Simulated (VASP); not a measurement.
# VSe2: energy above the fitted minimum against volume, fitted and tested on a withheld row

System: VSe2, 2 V and 4 Se in the cell, space group C2/m. From the study “VSe2 with PBEsol + U: from relaxation to properties”.

Method: Birch-Murnaghan fit, PBEsol, DFT+U (V d 5 eV); plane waves and PAW (VASP 6.6.1). Only a few collinear orders were tried, on the cell as listed. Modes at Γ alone can't show that the crystal is stable at other wave vectors. The bonds form layers, and without a dispersion term the spacing between them, and what depends on it, is unreliable. No search among competing phases was made, and a listed structure need not be the one stable at ambient conditions. All values are for a static lattice at zero temperature.

Computed values, one withheld:

```tsv
volume (Å³/atom)	energy above the fitted minimum (eV/atom)
20	0.02538
20.426	0.01171
20.851	0.00347
21.277	0.00013
21.703	0.00118
22.128	?
22.554	0.01475
```

What energy above the fitted minimum should the row at volume = 22.128 Å³/atom hold? Fit a suitable law to the other rows.

**Law.** Energy against volume follows the Birch–Murnaghan form, which is a polynomial in the Eulerian strain: third order, a cubic in t = (V/21.277)^(−2/3) − 1. In symbols, E = c0 + c1 t + c2 t² + c3 t³, with energy above the fitted minimum in eV/atom.

**Fit.** Least squares on 6 rows gives c0 = 1.2724e-4, c1 = 0.080377, c2 = 12.2462 and c3 = 1.83023.

```tsv
volume (Å³/atom)	t	computed	fit	computed − fit
20	0.042126	0.02538	0.025382	-0.000002
20.426	0.027586	0.01171	0.011702	0.000008
20.851	0.013574	0.00347	0.003479	-0.000009
21.277	0	0.00013	0.000127	0.000003
21.703	-0.013129	0.00118	0.001179	0.000001
22.554	-0.038112	0.01475	0.014750	0.000000
```

The slope vanishes at t = -0.003284, so the minimum lies at V = 21.277 × (1 + t)^(−3/2) = 21.38 Å³/atom. There B = V d²E/dV² = (4/9)(1 + t)² (d²E/dt²) / V = 80.9 GPa.

**Prediction.** At volume = 22.128 Å³/atom, t = -0.025806, so the law predicts 0.006177 eV/atom. The computed value is 0.00618 eV/atom, within one unit of its last digit of the prediction. The row lies between fitted rows, so this is an interpolation. The miss is of the size of the rounding of the printed values.

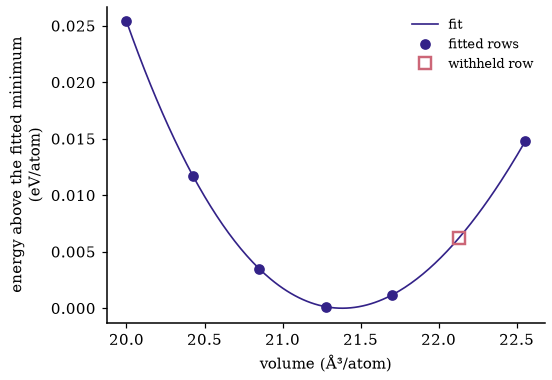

The rows, the fitted law and the withheld row.

Wall times in the study that this comes from, which may hold more runs than are used here (VASP, PBEsol+U, spin-polarised, VSe2, cutoff 400 eV), all on 8 MPI ranks of Intel Xeon 6975P-C (Granite Rapids), shared host:

| run | atoms | k-mesh | runs | wall time |
| --- | --- | --- | --- | --- |
| SCF | 3 | 8×8×4 | 1 | 9.4 s |
| SCF | 6 | 8×8×2 | 1 | 20 s |
| SCF | 6 | 8×8×8 | 1 | 2.3 min |
| SCF | 6 | 8×8×4 | 1 | 96 s |
| cell relaxation | 6 | 9×9×9 | 2 | 4 to 27 min each |
| SCF | 6 | 9×9×9 | 8 | 3.3 to 4.2 min each |
| SCF and bands | 6 | 9×9×9 | 1 | 4.3 min |
| SCF and DOS | 6 | 13×13×13 | 1 | 10 min |
| finite displacements | 6 | 10×10×10 | 1 | 47 min |

[Lines on the potential files, build, host, timing and source positions are cut from VASP's logs without a mark.]

[Logs are printed without paths, hosts, clocks, repeated set-up lines and the standing remarks that a program may print on its own settings, such as how far it seeks lower states.]

[Hosts, paths, dates, database ids (printed as entryN), source tags and the programs' standing remarks are cut or masked in the printed files.]

[A measured line is paired with the nearest computed mode of its activity, which favours agreement.]

[In band tables of VASP the shares of atoms and orbitals are scaled to a sum of 1 inside the atoms' spheres.]
